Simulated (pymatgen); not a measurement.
# ScAl₃ seen with X-rays and with neutrons

ScAl₃ (space group I4/mmm, No. 139), a = 4.026 Å and c = 8.846 Å (computed by DFT). Both patterns were computed from this one structure by kinematic theory, for X-rays of 0.6887 Å and neutrons of 1.5402 Å (nuclear scattering alone). The axis d doesn’t depend on the wavelength, so lines of the same planes stand at the same place.

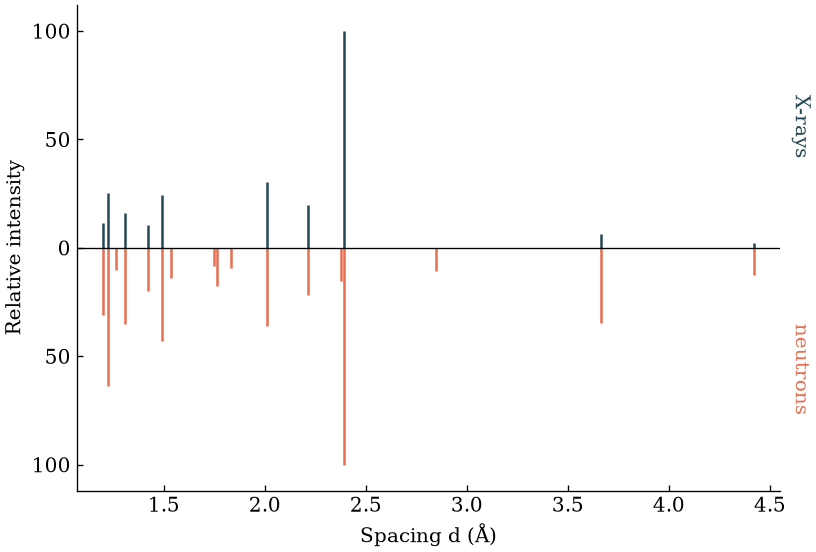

(112), at d = 2.394 Å, is the strongest line with both in the range shown. (312) goes from 25 % with X-rays to 64 % with neutrons. X-rays scatter from electrons, so Sc with 21 of them outweighs Al with 13, and the atoms' scattering falls off towards small d. Neutrons scatter from nuclei, without such a fall-off, and with scattering lengths that have nothing to do with the number of electrons: 12.3 fm for Sc and 3.4 fm for Al. Both patterns are scaled to their strongest line in the range shown, and some weak lines are left out. Whether ScAl₃ takes this structure at room conditions isn't tested here.

Run times and hardware (pymatgen, ScAl3), all on 1 thread of Arm Neoverse V2, shared host:

| run | wall time |
| --- | --- |
| X-ray powder pattern | 1.3 s |
| neutron powder pattern | 1.3 s |
